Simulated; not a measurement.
# The band structure of PdH₂O₂

A single layer of PdH₂O₂ with an oblique cell, 3.5 Å from its lowest to its highest nuclei; a = 3.560 Å in the plane. These bands were taken from a PBE calculation by the program (a plane-wave cutoff of 420 eV and 10 × 10 × 1 k-points). Zero is the top of the valence band.

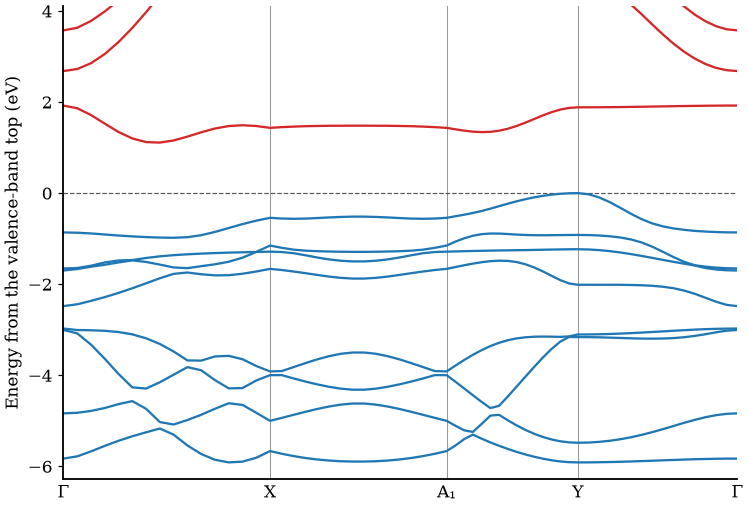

Along this path the valence-band top lies at Y and the conduction-band bottom between Γ and X (about 47 % of the way from Γ). The gap between them is 1.11 eV and indirect; the smallest vertical gap is 1.65 eV, between A₁ and Y (about 47 % of the way from A₁). The top valence bands (4 of them) reach down to −2.5 eV. A gap of 0.5 eV parts them from the next set. Gaps from PBE tend to fall short of measured ones, often by a third or more. Spin–orbit coupling isn't included.

| point | highest filled (eV) | lowest empty (eV) | difference (eV) |
| --- | --- | --- | --- |
| Γ | −0.86 | 1.92 | 2.79 |
| X | −0.54 | 1.43 | 1.98 |
| A₁ | −0.54 | 1.43 | 1.98 |
| Y | 0.00 | 1.88 | 1.88 |

The run (SCF and bands, PBE, H2PdO2, 5 atoms, k-mesh 10×10×1, cutoff 420 eV) took 2.1 s on 4 threads of Intel Xeon 6975P-C (Granite Rapids), shared host.
